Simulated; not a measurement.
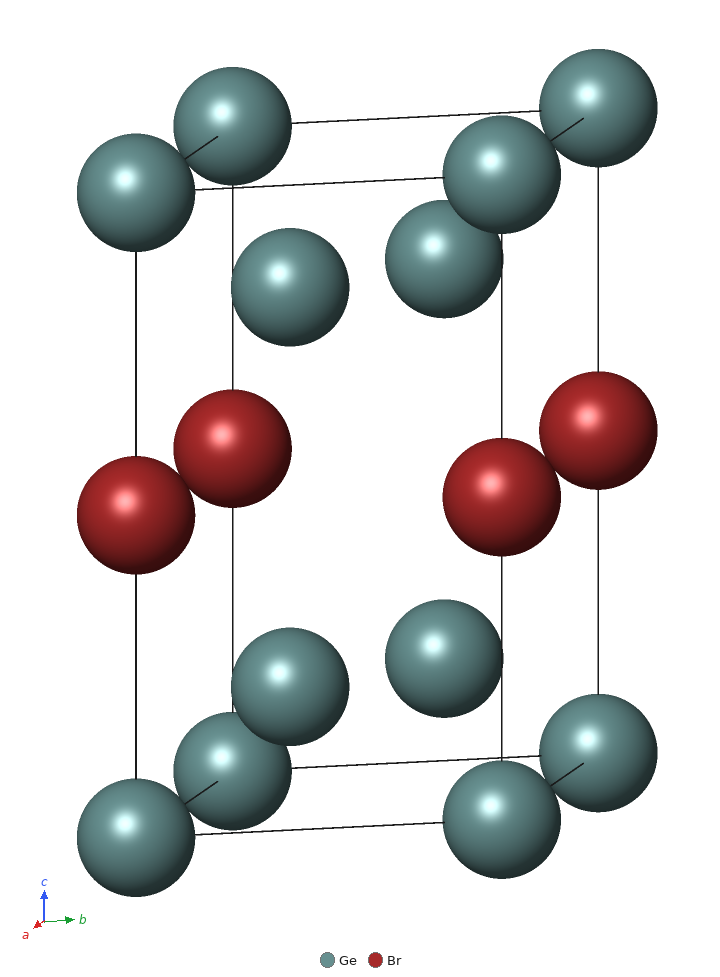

Spheres-only representation of a periodic structure, projected slightly off an axis. The parallelepiped is the conventional unit cell. Cell: a = 4.54 Å, b = 4.54 Å, c = 7.86 Å, α = 90.00°, β = 90.00°, γ = 120.00°.

The initial geometry was a structure type filled with these elements by a generator (whether the compound takes this form wasn't checked). Earlier steps of the study may have refined or changed the cell and positions. It was run through an electronic-structure code as a DFT input.

Question: Describe the crystal.

Answer: The solid is Ge5Br. Space group: P6/mmm (No. 191). Lattice: primitive hexagonal. Cell content 5 Ge, 1 Br; Z = 1.

Setup: DFT PBE, scalar-relativistic, plane waves, PAW; a kinetic-energy cutoff of 420 eV, a 12×12×6 grid in reciprocal space, Gaussian smearing of 0.1 eV, no spin polarisation.

Question: Predict the gap.

Answer: A metal: bands cross the Fermi level.

Question: How are the electrons shared out in a Bader analysis?

Answer: Ge +0.03 to +0.14 e; Br -0.58 e.

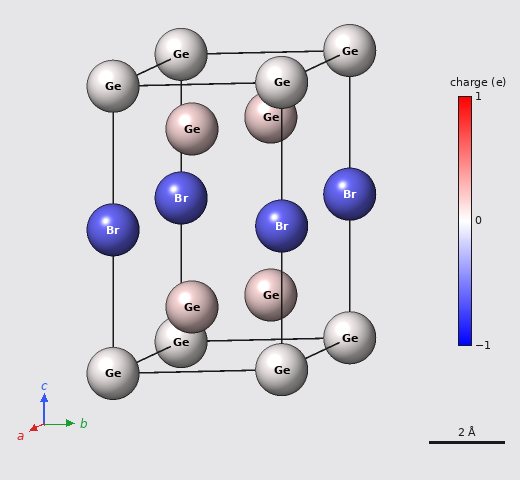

The atoms coloured by those charges. The run's cell of 6 atoms is drawn.

Question: Does the calculation find this structure at rest?

Answer: Yes. All forces vanish to within 0.01 eV/Å. The pressure is 0.0 GPa, close to zero.

The PBE single point behind this (6 atoms in its input) took 3 min of wall time on one thread of Intel Xeon Platinum 8259CL (Skylake/Cascade Lake), with a peak memory of 0.91 GiB. Command: `dft run input.yaml --threads 1 --pin off --max-ram 2560MiB --backend cpu --events-out ev --progress --plain --runs-dir out`. The host was shared, and the program was a development build.
